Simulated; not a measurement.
# Hf on the Mg site in MgF₂: how the atoms around it move

Hf on the Mg site in MgF₂, a crystal with space group P4₂/mnm: neutral, in a supercell of 72 atoms whose total spin moment was set to 2 μB. The atoms were relaxed with PBEsol.

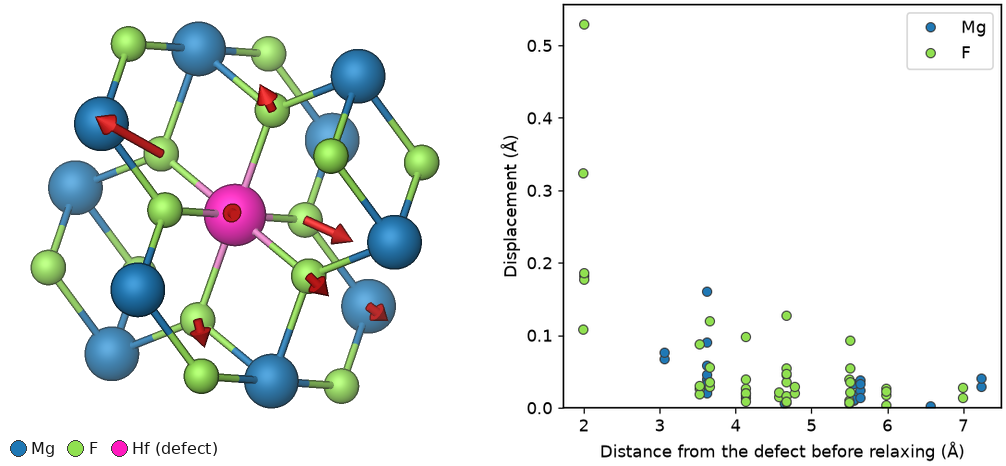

Left: the surroundings of the defect before relaxing, with arrows 3 times as long as the displacements. Right: how far each other atom moves.

The nearest neighbours of the Hf atom are six F. Their distance from it grows from 2.00 to 2.15 Å on average. They don't all do so alike: afterwards they lie between 2.07 and 2.22 Å away. Most of their motion is sideways. Hf itself leaves the site's centre by 0.14 Å. The largest displacement of another atom is 0.53 Å; beyond 4.6 Å, half the shortest distance between a defect and its periodic image, no atom moves by more than 0.13 Å.

Run time: 10 min on 4 threads of Arm Neoverse V1, shared host (relaxation of atoms, PBEsol, spin-polarised, HfMg23F48, 72 atoms, k-mesh 1×1×1, cutoff 420 eV).
